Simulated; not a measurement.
# CdSe: single-point calculation

The run: single-point calculation of CdSe (4 atoms in the cell). Method and program: DFT PBEsol, scalar-relativistic, plane waves, PAW, no spin polarisation.

The structure derives from a Materials Project entry. Figures and captions count atoms from 1; the log counts them from 0 in places.

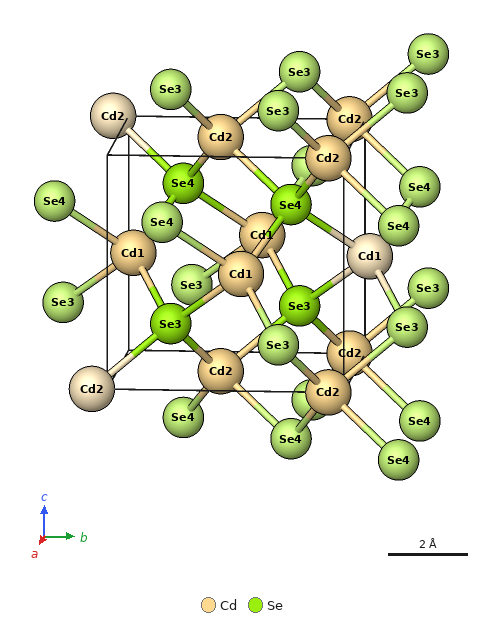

*The structure (ball-and-stick view of the cell 2 times as large as that of the calculation, set on its symmetry axes, seen at an oblique angle; neighbours outside the cell are drawn fainter; atoms are numbered from 1 in the order of the input).*

Near neighbours in the crystal (not all of them lie inside the picture): Cd has 4 Se at 2.62 to 2.74 Å; Se has 4 Cd at 2.62 to 2.74 Å.

Input file:
```yaml
crystal:
  lattice:
    - [0.0, -3.0413096037, -3.0413096037]
    - [0.0, 3.0413096037, -3.0413096037]
    - [6.0826192074, 0.0, 0.0]
  atoms:
    - { symbol: Cd, position: [0.5652679358, 0.5652679358, 0.5] }
    - { symbol: Cd, position: [-0.0652679358, -0.0652679358, 0.0] }
    - { symbol: Se, position: [0.0479909847, 0.4520090153, 0.25] }
    - { symbol: Se, position: [0.4520090153, 0.0479909847, 0.75] }
basis:
  ecutwfc: 420
kpoints:
  mp_grid: { grid: [8, 8, 6] }
hamiltonian:
  xc: pbesol
  pseudopotentials: { kind: paw }
scf:
  occupations: { method: gaussian, width: 0.05 }
output:
  forces: true
  stress: true
  eigenvalues: true
```

Machine: 1 thread of Arm Neoverse N1, 98 GiB of memory available, shared host.

Command:
```bash
dft run input.yaml --threads 1 --pin off --max-ram 2048MiB --backend cpu --events-out ev --progress --plain --runs-dir out
```

The program's output:
```
Engine: dft, aarch64-unknown-linux-gnu
Pseudopotentials: kind: paw
Pseudopotential: Cd, paw, valence charge 20, recommended cutoff 420 eV (normal), Cd.paw
Pseudopotential: Se, paw, valence charge 16, recommended cutoff 420 eV (normal), Se.paw
Functional definition: PBEsol
  exchange = pbesol_x
  correlation = pbesol_c
Crystal: 4 atoms, lattice volume = 112.523 Å³
Basis set: ecut = 420 eV, 2173 PW (Γ), exchange–correlation on 60×60×90 points (8 copies of the dense FFT grid, shifted against one another)
Bands: 44, of which v1, the nominal top of the filled ones, is band 36 counted from 1 (35 counted from 0)
Symmetry: 4 space group operations
Space group: C2221 (ITA 20), of the structure as read, at distance tolerance 4.8e-5 Å
k-points: 84 of 384 (time reversal used)
Non-local potential: Cd, projectors of the file, l = 0: 3, l = 1: 2, l = 2: 2, l = 3: 1
Non-local potential: Se, projectors of the file, l = 0: 2, l = 1: 2, l = 2: 3, l = 3: 1
PAW form: soft (Blöchl's): semilocal exchange-correlation on the pseudo side does not see the compensation charge
PAW frozen core: Cd, regenerated for the run's functional, and the local potential with it (the file was generated under x = pbe(κ = 0.804, μ = 0.2195149727645171), c = pbe(β = 0.06672455060314922))
PAW frozen core: Se, regenerated for the run's functional, and the local potential with it (the file was generated under x = pbe(κ = 0.804, μ = 0.2195149727645171), c = pbe(β = 0.06672455060314922))
PAW one-centre angular grid: Cd, 590 points (default); XC on 64 Gauss nodes
PAW one-centre angular grid: Se, 590 points (default); XC on 64 Gauss nodes
Initial density: superposition of atomic densities (neutral atoms: chi_scale 0, normalization atom), corrected by the library's trained network
Initial wavefunctions: pseudopotential atomic-orbital guess
Functional: x = pbesol(κ = 0.804, μ = 0.12345679012345678), c = pbesol(β = 0.046)
SCF iter   1: F=—  HF=-27218.660427 eV  |F-HF|=—  |Δ(HF+E_count)|=         —  Δρ=4.37e-3  dr2=2.57e-2  ethr=1.77e-3  ⟨swp⟩=6.8  Hψ=13787  notcnv=0  defer=32
preconditioner: auto → Resta (q_TF=auto, 2.533 Å⁻¹)  ε∞=4.1  [insulator: Δε(μ)=0.420 eV  Ē_g=11.896 eV  σ=0.050 eV  W_gap=1.00  n_scr=36 (ndim 8)  ℏωp=21.0 eV  f_vac=0.183  D(μ)=0.00/eV (n_scr^D=0)  ε∞_Penn≈4.1]
SCF iter   2: F=—  HF=-27218.653750 eV  |F-HF|=—  |Δ(HF+E_count)|=   6.68e-3  Δρ=1.68e-3  dr2=4.80e-3  ethr=3.57e-5  ⟨swp⟩=2.5  Hψ=6803  notcnv=0  defer=227
SCF iter   3: F=—  HF=-27218.652827 eV  |F-HF|=—  |Δ(HF+E_count)|=   9.23e-4  Δρ=5.53e-4  dr2=4.85e-4  ethr=6.66e-6  ⟨swp⟩=2.0  Hψ=4268  notcnv=0  defer=146
automatic band count: iteration 3 solves 43 bands in place of 44: the levels show a gap, and the empty bands left out lie too high to hold charge; the band table lists the bands solved (type scf.n_extra_bands for more)
SCF iter   4: F=—  HF=-27218.652919 eV  |F-HF|=—  |Δ(HF+E_count)|=   9.14e-5  Δρ=1.84e-4  dr2=4.90e-5  ethr=6.74e-7  ⟨swp⟩=2.0  Hψ=4955  notcnv=0  defer=146
SCF iter   5: F=—  HF=-27218.652982 eV  |F-HF|=—  |Δ(HF+E_count)|=   6.34e-5  Δρ=5.38e-5  dr2=4.07e-6  ethr=6.80e-8  ⟨swp⟩=2.4  Hψ=5271  notcnv=0  defer=146
SCF iter   6: F=—  HF=-27218.652985 eV  |F-HF|=—  |Δ(HF+E_count)|=   3.60e-6  Δρ=2.49e-5  dr2=6.92e-7  ethr=5.65e-9  ⟨swp⟩=2.0  Hψ=5798  notcnv=0  defer=146
SCF iter   7: F=-27218.652986 eV  HF=-27218.652986 eV  |F-HF|=6.48e-8  |Δ(HF+E_count)|=   5.44e-7  Δρ=4.97e-6  dr2=3.29e-8  ethr=1.39e-10  ⟨swp⟩=6.2  Hψ=15310  notcnv=0
SCF 1 converged in 7 iterations: F = -27218.652986 eV  dr2 = 3.29e-8
  greatest PAW one-centre occupation: 1.000 electrons in one spin orbital (limit 2), on the Cd atom at site 1 (counted from 0), in its partial waves of l = 0
SCF converged after 7 iterations
Free energy (F): -27218.652986 eV
Harris-Foulkes:  -27218.652986 eV  (|F-HF|=6.48e-8)
Internal energy: -27218.652986 eV  (E = F + TS)
E sigma→0 (E₀):  -27218.652986 eV
Fermi energy:    7.580875 eV
--- Per-component energies (eV) ---
  E_band       = -1788.418003
  E_kinetic    = 1245.412796
  E_local      = -12619.279436  (includes V_loc(G=0)·N_el)
  E_nonlocal   = -1111.871339
  E_hartree    = 5989.178556
  E_xc         = -556.214463
  E_vxc        = -636.455269  (∫ρ·V_xc dr)
  E_paw        = -11763.957635  (= ΣΔE_a)
  E_vpaw       = -644.580399  (= ΣTr[D̂ρ^β])
  E_aug_tail   = -0.001168  (compensation charges beyond the density's cutoff)
  E_ewald      = -8404.621118
  E_core_change = 2.700820  (= ΣΔE_core)
  E_smearing   = -0.000000  (= −TS)
  E_closure    = -0.000000  (closes the sum)
  Σ components = -27218.652986   (vs F -27218.652986, Δ=0.00e0)
--- Forces (eV/Å), atoms counted from 1 ---
  atom   1  Cd     0.00000000     0.00000000     0.24211160
  atom   2  Cd     0.00000000     0.00000000    -0.24211160
  atom   3  Se     0.00000000     0.29503392     0.00000000
  atom   4  Se     0.00000000    -0.29503392     0.00000000
  max |Σ_I F_I| component: 2.95e-17 eV/Å
--- Stress (GPa, compression-positive) ---
       -1.272617       0.000000       0.000000
        0.000000      -1.961239       0.000000
        0.000000       0.000000      -1.534616
  P = ⅓ Tr σ = -1.5895 GPa (-15.895 kbar)
--- Band table (eV; the first three rows and the last of 84) ---
  k-point 0: bands = ["-94.1834", "-94.1833", "-55.3003", "-55.2998", "-55.2811", "-55.2807", "-55.2627", "-55.2623", "-39.3754", "-39.3750", "-39.3742", "-39.3742", "-39.3675", "-39.3674", "-39.3561", "-39.3561", "-39.3533", "-39.3533", "-5.2136", "-4.6045", "-0.5291", "-0.5208", "-0.5026", "-0.3635", "-0.3456", "-0.2279", "-0.2216", "-0.1542", "-0.1417", "0.0539", "3.3408", "5.4106", "5.7180", "7.1605", "7.2091", "7.3518", "7.8099", "10.0499", "11.1890", "12.9011", "13.3808", "13.7237", "15.5931"]
  k-point 1: bands = ["-94.1834", "-94.1833", "-55.3003", "-55.2999", "-55.2811", "-55.2808", "-55.2626", "-55.2623", "-39.3753", "-39.3751", "-39.3742", "-39.3742", "-39.3674", "-39.3674", "-39.3561", "-39.3561", "-39.3533", "-39.3533", "-5.1751", "-4.6476", "-0.5206", "-0.5057", "-0.4908", "-0.3559", "-0.3517", "-0.2789", "-0.1918", "-0.1564", "-0.1431", "-0.0079", "3.5288", "5.4838", "5.7760", "6.6068", "6.9878", "7.1190", "8.6395", "10.1560", "11.1799", "12.9338", "13.1426", "13.9373", "15.9093"]
  k-point 2: bands = ["-94.1833", "-94.1833", "-55.3002", "-55.3000", "-55.2810", "-55.2808", "-55.2626", "-55.2624", "-39.3753", "-39.3751", "-39.3742", "-39.3742", "-39.3674", "-39.3674", "-39.3561", "-39.3561", "-39.3533", "-39.3533", "-5.0682", "-4.7637", "-0.4939", "-0.4649", "-0.4563", "-0.3823", "-0.3428", "-0.3332", "-0.1853", "-0.1576", "-0.1473", "-0.1299", "4.0238", "5.3997", "5.8728", "6.1800", "6.6267", "6.8192", "9.6052", "10.3736", "11.2410", "12.1896", "13.7056", "14.4298", "15.0295"]
  k-point 83: bands = ["-94.1833", "-94.1833", "-55.3001", "-55.3001", "-55.2811", "-55.2811", "-55.2626", "-55.2626", "-39.3752", "-39.3752", "-39.3742", "-39.3742", "-39.3673", "-39.3673", "-39.3562", "-39.3562", "-39.3533", "-39.3533", "-4.6703", "-4.6703", "-0.3872", "-0.3872", "-0.3251", "-0.3251", "-0.2021", "-0.2021", "-0.1797", "-0.1797", "0.1979", "0.1979", "3.5314", "3.5314", "5.0130", "5.0130", "5.2734", "5.2734", "11.1143", "11.1143", "13.1961", "13.1961", "13.6926", "13.6926", "14.8116"]
```

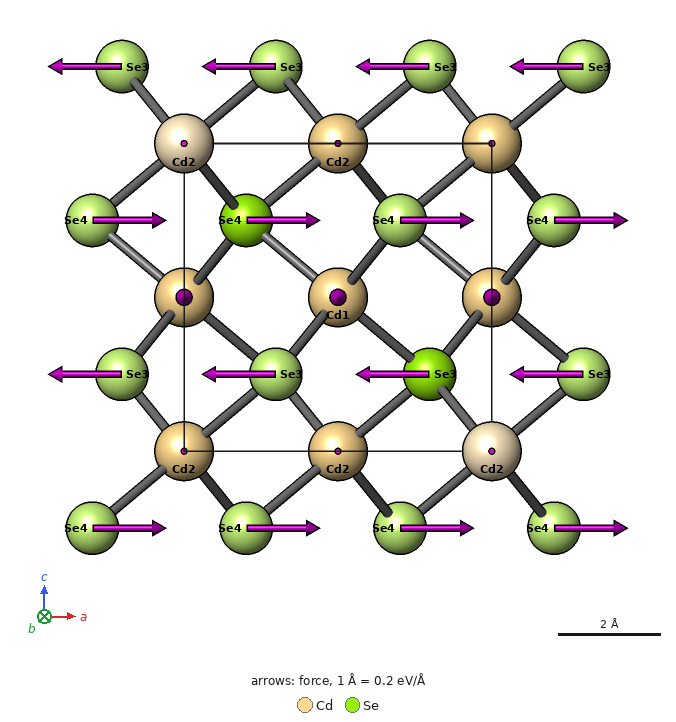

*Forces on the atoms as pink arrows (ball-and-stick view of the cell 2 times as large as that of the calculation, set on its symmetry axes, along the b axis; neighbours outside the cell are drawn fainter; atoms are numbered from 1 in the order of the input).*

The largest act on Se3, Se4 (0.30 eV/Å); Cd1, Cd2 (0.24 eV/Å). The geometry is not a stationary point of this energy.

Key numbers:

```tsv
quantity	value
outcome	converged
space group (tolerance 0.01 Å)	C222₁ (20)
electrons treated	72
free energy	−27218.6530 eV
Fermi energy	7.581 eV
gap on the k-point mesh	0.46 eV
pressure	−1.59 GPa
largest force (length of the vector)	0.295 eV/Å
wall time	65 s
peak memory	0.53 GiB
```
